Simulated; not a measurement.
**Run report: C$_{3}$H$_{9}$In, geometry relaxation**

The run: geometry relaxation of C$_{3}$H$_{9}$In. Method and program: RKS PBE-D4/def2-SVP.

The geometry: GFN2-xTB start. Figures and captions count atoms from 1; the log counts them from 0 in places.

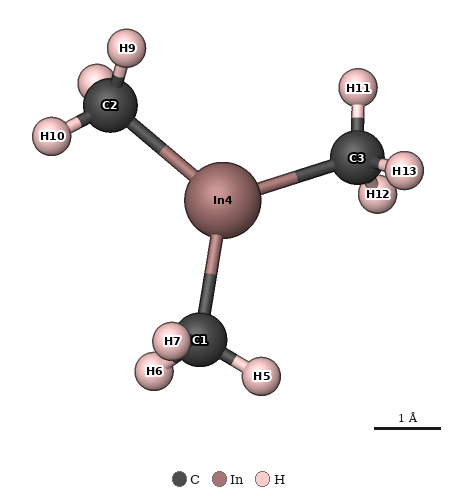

*The input geometry (ball-and-stick view, seen at a tilt; atoms are numbered from 1 in the order of the input). Sticks mark near contacts.*

### The input
```yaml
crystal:
  periodic: [false, false, false]
  atoms:
    - {symbol: C, position_ang: [2.234650, -0.004120, -0.013480]}
    - {symbol: C, position_ang: [-1.111640, 1.950380, -0.001950]}
    - {symbol: C, position_ang: [-1.125900, -1.947000, 0.012970]}
    - {symbol: In, position_ang: [-0.008190, -0.002070, -0.004220]}
    - {symbol: H, position_ang: [2.616480, -1.022280, -0.071410]}
    - {symbol: H, position_ang: [2.610030, 0.462750, 0.897490]}
    - {symbol: H, position_ang: [2.604070, 0.563060, -0.867630]}
    - {symbol: H, position_ang: [-1.680920, 2.055230, 0.921380]}
    - {symbol: H, position_ang: [-1.805930, 1.989240, -0.840830]}
    - {symbol: H, position_ang: [-0.410870, 2.780690, -0.081560]}
    - {symbol: H, position_ang: [-2.200370, -1.773860, -0.030520]}
    - {symbol: H, position_ang: [-0.892500, -2.499360, 0.922720]}
    - {symbol: H, position_ang: [-0.828910, -2.552680, -0.842960]}
basis:
  gaussian: {orbitals: def2-SVP}
hamiltonian: {xc: pbe, dispersion: d4}
scf: {lower_state_search: "off"}
output: {orbitals: {seedname: orbitals}}
relax: {f_tol: 0.02, max_steps: 100}
```

Launch command:
```bash
dft run in.yaml --threads 2 --pin off --events-out ev --progress --plain --max-ram 4352MiB
```

### What the program printed
```
Functional definition: PBE
  name "PBE"
  cite "Perdew, Burke & Ernzerhof, Phys. Rev. Lett. 77, 3865 (1996) doi:10.1103/PhysRevLett.77.3865"
  parent pbe
  parameter kappa = 0.804
  parameter beta = 0.06672455060314922
  exchange = pbe_x(kappa = kappa, mu = beta*pi^2/3)
  correlation = pbe_c(beta = beta)
these checks for a lower state are left out or cut short: stability, starts, cluster_reference, orbital_swaps, neighbouring_geometries, increment
1312 factors; their error is unknown
mean field evaluation 1: about -8400.8495 eV, gradient 9.4e1 eV
mean field evaluation 2: about -8366.1081 eV, gradient 1.3e2 eV
mean field evaluation 4: about -8423.7473 eV, gradient 4.7e0 eV
mean field evaluation 8: about -8423.8045 eV, gradient 7.6e-2 eV
mean field evaluation 16: about -8423.7712 eV, gradient 6.1e-5 eV
mean field -8423.77117423 eV, -309.5678808159 hartree, gradient 3.8e-6 eV, S^2 0.000000; 0 other end points of the search recorded, 0 dependent functions left out
the calculation of the forces begins
reference -8423.77122141 eV, -309.5678825494 hartree; 24, 24 occupied and 89, 89 virtual orbitals, 1312 factors
relax step   1: F+E_penalty+E_count = -8423.97285613 eV  Δ(F+E_penalty+E_count) = +0.000e0 eV  max|allowed force component| = 9.794e-1 eV/Å  Δτ_max = 0.0000 Å  (16 SCF iters, accepted)
these checks for a lower state are left out or cut short: stability, starts, cluster_reference, orbital_swaps, neighbouring_geometries, increment
1312 factors; their error is unknown
mean field -8423.84350105 eV, -309.5705387773 hartree, gradient 1.5e-6 eV, S^2 0.000000; 0 other end points of the search recorded, 0 dependent functions left out
the calculation of the forces begins
reference -8423.84354746 eV, -309.5705404829 hartree; 24, 24 occupied and 89, 89 virtual orbitals, 1312 factors
relax step   2: F+E_penalty+E_count = -8424.04991794 eV  Δ(F+E_penalty+E_count) = -7.706e-2 eV  max|allowed force component| = 1.757e-1 eV/Å  Δτ_max = 0.0820 Å  (18 SCF iters, accepted)
these checks for a lower state are left out or cut short: stability, starts, cluster_reference, orbital_swaps, neighbouring_geometries, increment
1312 factors; their error is unknown
mean field evaluation 32: about -8423.8547 eV, gradient 1.3e-6 eV
mean field -8423.85469407 eV, -309.5709501132 hartree, gradient 1.3e-6 eV, S^2 0.000000; 0 other end points of the search recorded, 0 dependent functions left out
the calculation of the forces begins
reference -8423.85474046 eV, -309.5709518181 hartree; 24, 24 occupied and 89, 89 virtual orbitals, 1312 factors
relax step   3: F+E_penalty+E_count = -8424.05997341 eV  Δ(F+E_penalty+E_count) = -1.006e-2 eV  max|allowed force component| = 3.814e-2 eV/Å  Δτ_max = 0.0339 Å  (18 SCF iters, accepted)
these checks for a lower state are left out or cut short: stability, starts, cluster_reference, orbital_swaps, neighbouring_geometries, increment
1312 factors; their error is unknown
mean field -8423.85499052 eV, -309.5709610077 hartree, gradient 1.6e-6 eV, S^2 0.000000; 0 other end points of the search recorded, 0 dependent functions left out
the calculation of the forces begins
reference -8423.85503690 eV, -309.5709627120 hartree; 24, 24 occupied and 89, 89 virtual orbitals, 1312 factors
relax step   4: F+E_penalty+E_count = -8424.06010816 eV  Δ(F+E_penalty+E_count) = -1.347e-4 eV  max|allowed force component| = 4.144e-2 eV/Å  Δτ_max = 0.0123 Å  (19 SCF iters, accepted)
these checks for a lower state are left out or cut short: stability, starts, cluster_reference, orbital_swaps, neighbouring_geometries, increment
1312 factors; their error is unknown
mean field -8423.85512514 eV, -309.5709659549 hartree, gradient 1.7e-6 eV, S^2 0.000000; 0 other end points of the search recorded, 0 dependent functions left out
the calculation of the forces begins
reference -8423.85517151 eV, -309.5709676589 hartree; 24, 24 occupied and 89, 89 virtual orbitals, 1312 factors
relax step   5: F+E_penalty+E_count = -8424.06031741 eV  Δ(F+E_penalty+E_count) = -2.093e-4 eV  max|allowed force component| = 7.288e-4 eV/Å  Δτ_max = 0.0047 Å  (13 SCF iters, accepted)
```

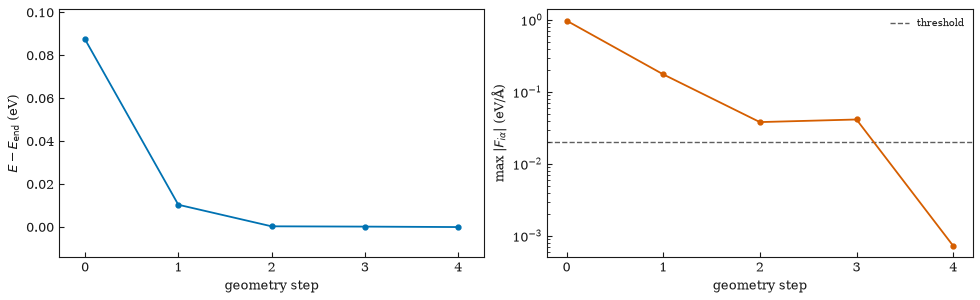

*Progress of the relaxation, step by step (the first geometry is step 0 here and step 1 in the log).*

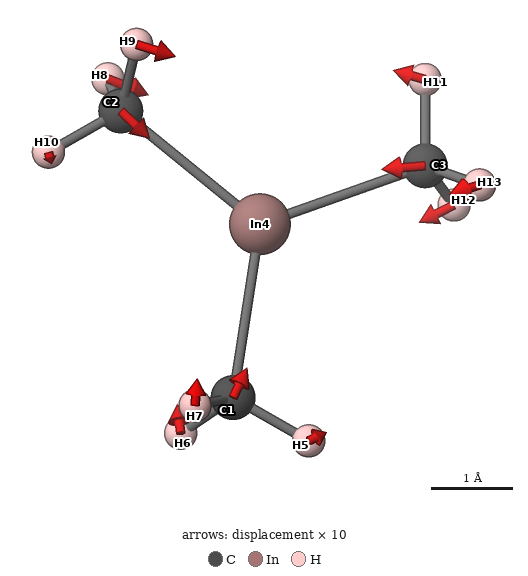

*The starting structure with the displacements as red arrows, magnified 10 times (ball-and-stick view, seen at a tilt). The two geometries are laid on each other by the best rigid fit.*

The atom that moves furthest after the best rigid fit is H8 (0.057 Å). By element the largest moves are H 0.057 Å, C 0.057 Å, In 0.008 Å. Among the contacts that change: C1–In4 2.243 → 2.194 Å, C1–H5 1.089 → 1.107 Å. Over 4 geometry steps the energy falls by 0.087 eV. Largest force component: 0.98 eV/Å at the start, 0.00073 eV/Å at the end. (Atoms are counted from 1 in the order of the input.)

```
Total energy: -8424.06036378 eV, -309.5785083358 hartree
Atom 0 at     2.193290    -0.015972    -0.014402 Å, force    -0.000544    -0.000073     0.000260 eV/Å
Atom 1 at    -1.082870     1.908370    -0.003769 Å, force     0.000303    -0.000431     0.000249 eV/Å
Atom 2 at    -1.110799    -1.892534     0.011341 Å, force     0.000137     0.000522     0.000310 eV/Å
Atom 3 at    -0.000703    -0.000191    -0.006242 Å, force     0.000605     0.000092    -0.000729 eV/Å
Atom 4 at     2.600512    -1.043926    -0.067386 Å, force    -0.000408    -0.000127     0.000022 eV/Å
Atom 5 at     2.571509     0.471725     0.907542 Å, force     0.000408     0.000269    -0.000302 eV/Å
Atom 6 at     2.571087     0.567197    -0.878863 Å, force    -0.000138     0.000038     0.000245 eV/Å
Atom 7 at    -1.672011     1.999438     0.931946 Å, force    -0.000547     0.000042    -0.000202 eV/Å
Atom 8 at    -1.797144     1.938718    -0.851648 Å, force     0.000004    -0.000404     0.000240 eV/Å
Atom 9 at    -0.396699     2.773735    -0.078868 Å, force     0.000206     0.000096    -0.000021 eV/Å
Atom 10 at    -2.205335    -1.731834    -0.026920 Å, force    -0.000123     0.000379    -0.000023 eV/Å
Atom 11 at    -0.863921    -2.459822     0.932226 Å, force    -0.000015    -0.000520    -0.000298 eV/Å
Atom 12 at    -0.806917    -2.514926    -0.854959 Å, force     0.000112     0.000117     0.000249 eV/Å
Dipole moment:    -0.000219    -0.000039     0.002275 e Å
Checks for a lower state left out: stability, starts, cluster_reference, orbital_swaps, neighbouring_geometries, increment
```

### Trajectory as extended XYZ (Å, eV, eV/Å), 5 frames, from step=1 to step=5
```
13
Properties=species:S:1:pos:R:3:forces:R:3 step=1 energy=-8423.97286
C     2.2346   -0.0041   -0.0135   -0.9795  -0.0913  -0.0036
C    -1.1116    1.9504   -0.0019    0.5754  -0.8071  -0.0251
C    -1.1259   -1.9470    0.0130    0.3957   0.9167  -0.0334
In   -0.0082   -0.0021   -0.0042    0.0091  -0.0013   0.0172
H     2.6165   -1.0223   -0.0714    0.1907  -0.5864  -0.0309
H     2.6100    0.4627    0.8975    0.1673   0.2971   0.5228
H     2.6041    0.5631   -0.8676    0.1711   0.3604  -0.4914
H    -1.6809    2.0552    0.9214   -0.3371   0.0069   0.5450
H    -1.8059    1.9892   -0.8408   -0.4128  -0.0299  -0.4853
H    -0.4109    2.7807   -0.0816    0.4053   0.4406  -0.0407
H    -2.2004   -1.7739   -0.0305   -0.5930   0.1256  -0.0208
H    -0.8925   -2.4994    0.9227    0.1860  -0.3017   0.5405
H    -0.8289   -2.5527   -0.8430    0.2218  -0.3296  -0.4942
13
Properties=species:S:1:pos:R:3:forces:R:3 step=2 energy=-8424.04992
C     2.1805   -0.0182   -0.0148   -0.1711  -0.0443   0.0051
C    -1.0751    1.9019   -0.0041    0.1350  -0.1191  -0.0024
C    -1.1072   -1.8848    0.0112    0.0395   0.1757  -0.0021
In   -0.0035   -0.0010   -0.0027    0.0011   0.0005  -0.0317
H     2.5845   -1.0422   -0.0710    0.0801  -0.1143  -0.0032
H     2.5379    0.4673    0.9100    0.1266   0.0783   0.1060
H     2.5383    0.5684   -0.8783    0.1151   0.0940  -0.0981
H    -1.6515    1.9798    0.9340   -0.1282   0.0706   0.1126
H    -1.7818    1.9182   -0.8514   -0.1391   0.0493  -0.0955
H    -0.3845    2.7578   -0.0823    0.0495   0.1259  -0.0039
H    -2.1969   -1.7242   -0.0305   -0.1397  -0.0148  -0.0009
H    -0.8512   -2.4325    0.9345    0.0081  -0.1527   0.1128
H    -0.7896   -2.4906   -0.8547    0.0230  -0.1490  -0.0987
13
Properties=species:S:1:pos:R:3:forces:R:3 step=3 energy=-8424.05997
C     2.1917   -0.0135   -0.0135   -0.0358  -0.0130  -0.0065
C    -1.0831    1.9086   -0.0028    0.0261  -0.0287  -0.0082
C    -1.1092   -1.8949    0.0123    0.0089   0.0381  -0.0081
In   -0.0024   -0.0008   -0.0074    0.0063   0.0056   0.0312
H     2.5923   -1.0433   -0.0701    0.0238  -0.0084  -0.0011
H     2.5717    0.4704    0.9092    0.0028   0.0058   0.0047
H     2.5661    0.5701   -0.8783    0.0183   0.0072  -0.0075
H    -1.6698    2.0031    0.9335   -0.0105   0.0015   0.0061
H    -1.7956    1.9360   -0.8513   -0.0200   0.0145  -0.0075
H    -0.3919    2.7689   -0.0814   -0.0013   0.0192  -0.0009
H    -2.2023   -1.7293   -0.0295   -0.0190  -0.0139  -0.0005
H    -0.8653   -2.4614    0.9339    0.0035  -0.0071   0.0055
H    -0.8024   -2.5140   -0.8546   -0.0031  -0.0208  -0.0072
13
Properties=species:S:1:pos:R:3:forces:R:3 step=4 energy=-8424.06011
C     2.1939   -0.0171   -0.0155   -0.0013   0.0045   0.0115
C    -1.0834    1.9093   -0.0049    0.0050   0.0019   0.0109
C    -1.1117   -1.8930    0.0103    0.0013  -0.0008   0.0110
In   -0.0010   -0.0001   -0.0040   -0.0032  -0.0050  -0.0414
H     2.6044   -1.0440   -0.0681   -0.0119   0.0058   0.0018
H     2.5680    0.4709    0.9082    0.0104  -0.0022  -0.0051
H     2.5732    0.5679   -0.8784   -0.0093  -0.0014   0.0057
H    -1.6703    1.9987    0.9325   -0.0014   0.0069  -0.0042
H    -1.7996    1.9427   -0.8513    0.0085  -0.0116   0.0051
H    -0.3965    2.7745   -0.0795   -0.0037  -0.0051   0.0020
H    -2.2068   -1.7348   -0.0275    0.0086   0.0045   0.0017
H    -0.8628   -2.4570    0.9328   -0.0069  -0.0072  -0.0047
H    -0.8075   -2.5177   -0.8545    0.0040   0.0097   0.0057
13
Properties=species:S:1:pos:R:3:forces:R:3 step=5 energy=-8424.06032
C     2.1933   -0.0160   -0.0144   -0.0005  -0.0001   0.0003
C    -1.0829    1.9084   -0.0038    0.0003  -0.0004   0.0002
C    -1.1108   -1.8925    0.0113    0.0001   0.0005   0.0003
In   -0.0007   -0.0002   -0.0062    0.0006   0.0001  -0.0007
H     2.6005   -1.0439   -0.0674   -0.0004  -0.0001   0.0000
H     2.5715    0.4717    0.9075    0.0004   0.0003  -0.0003
H     2.5711    0.5672   -0.8789   -0.0001   0.0000   0.0002
H    -1.6720    1.9994    0.9319   -0.0005   0.0000  -0.0002
H    -1.7971    1.9387   -0.8516    0.0000  -0.0004   0.0002
H    -0.3967    2.7737   -0.0789    0.0002   0.0001   0.0000
H    -2.2053   -1.7318   -0.0269   -0.0001   0.0004   0.0000
H    -0.8639   -2.4598    0.9322    0.0000  -0.0005  -0.0003
H    -0.8069   -2.5149   -0.8550    0.0001   0.0001   0.0002
```

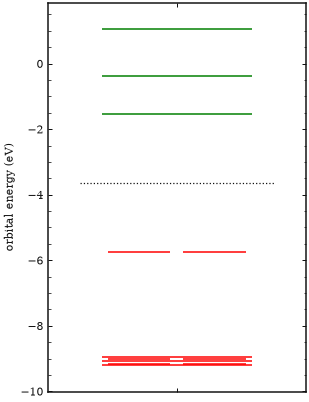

*Orbital energies near the frontier; the dotted line parts filled from empty levels, and levels within 0.02 eV of each other stand side by side.*

Highest filled −5.76 eV, lowest empty −1.54 eV, 4.22 eV apart.

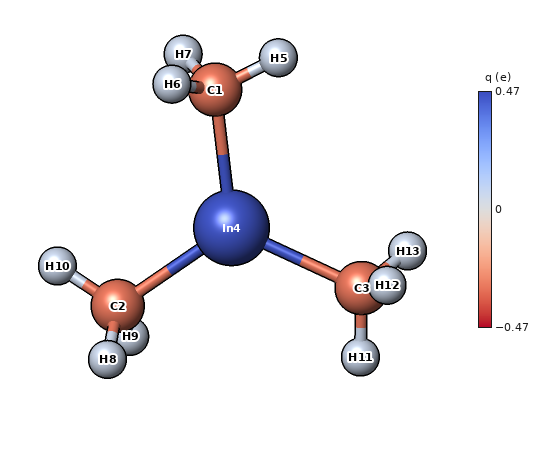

*Mulliken charges, as the colour of each atom (ball-and-stick view, seen at a tilt; atoms are numbered from 1 in the order of the input).*

By element: C −0.31, In +0.45 and H +0.05 to +0.06 e.

### Key numbers

| quantity | value |
| --- | --- |
| outcome | converged |
| total energy | −8424.0604 eV |
| mean-field energy | −8423.8552 eV |
| dispersion energy | −0.2052 eV |
| HOMO | −5.76 eV |
| LUMO | −1.54 eV |
| largest force (length of the vector) at the end | 0.001 eV/Å |
| dipole moment | 0.01 D |
| hardware | 2 threads of Intel Xeon, 54 GiB of memory available, shared host |
| wall time | 5.5 s (CPU time 10 s) |
| peak memory | 0.15 GiB |
